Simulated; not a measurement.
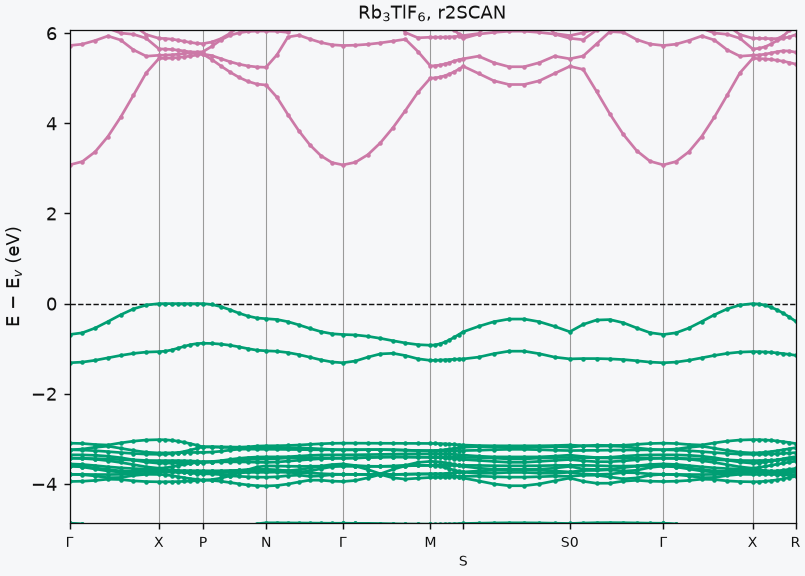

Band structure. Energies are counted from the top of the valence band. The path runs straight from each named point to the next.

Which Bravais lattice do the labels of the path belong to?

Answer. A body-centred tetragonal lattice: the path Γ–X–P–N–Γ–M–S–S0–Γ–X–R runs through the special points of its Brillouin zone.

System: Rb₃TlF₆, space group I4/mmm, 10 atoms in the cell; a = 6.50 Å, b = 6.50 Å, c = 6.57 Å, α = 60.35°, β = 60.35°, γ = 90.00°.

Method: DFT with r2SCAN, PAW plane waves, no spin polarisation, 6×6×6 k mesh, 500 eV cutoff, Fermi-Dirac smearing of 0.1 eV.

Read off the fundamental gap and say whether it is direct.

Answer. The bands leave a gap. The gap along this path is 3.08 eV and indirect, from the valence-band top at X to the conduction-band bottom at Γ; the smallest direct gap is 3.76 eV, at Γ.

How much do the top valence band and the lowest conduction band disperse along the path?

Answer. The top valence band spans 0.9 eV and the lowest conduction band 2.5 eV.

The atoms aren't at rest in this cell (largest force 7.2 eV/Å), so the relaxed material can differ. The cell is at 21 GPa in this functional. Spin-orbit coupling is left out, which matters for Tl.

Timing: the run behind this (10 atoms in its input) needed 61 s on one thread of Arm Neoverse V2. The command was `dft run input.yaml --threads 1 --pin off --max-ram 2560MiB --backend cpu --events-out ev --progress --plain --runs-dir out`. The host was shared with other jobs. The program was a development build.
